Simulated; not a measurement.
# Relaxation around Ge on the Sn site in SnO₂

Ge on the Sn site in SnO₂, a crystal with space group P4₂/mnm: charge state +1, in a supercell of 72 atoms whose total spin moment was set to 1 μB. The atoms were relaxed with r²SCAN.

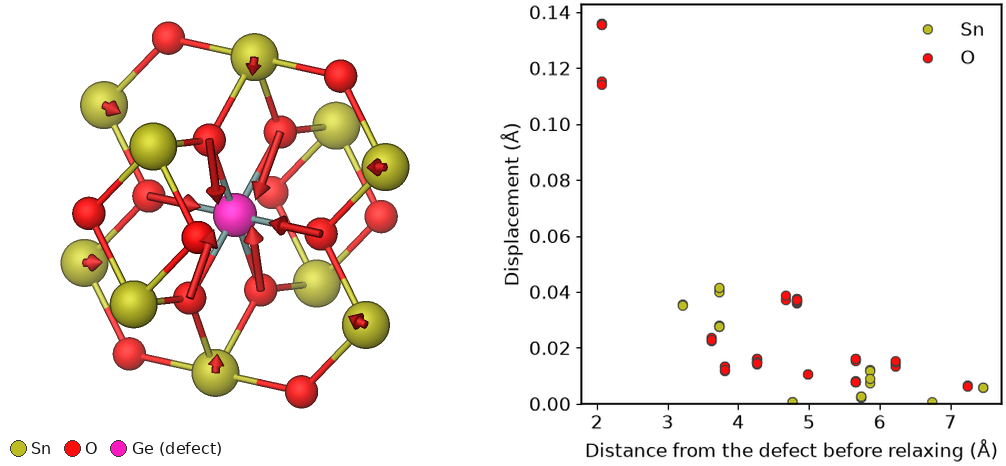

Left: the surroundings of the defect before relaxing, with arrows 11 times as long as the displacements. Right: how far each other atom moves.

The nearest neighbours of the Ge atom are six O. Their distance from it shrinks from 2.06 to 1.94 Å on average. The largest displacement of another atom is 0.14 Å; beyond 4.8 Å, half the shortest distance between a defect and its periodic image, no atom moves by more than 0.04 Å.

Measured cost: 6.1 min on 4 threads of Arm Neoverse V1, shared host (relaxation of atoms, r2SCAN, spin-polarised, Sn23GeO48, 72 atoms, charge +1, k-mesh 1×1×1, cutoff 500 eV).
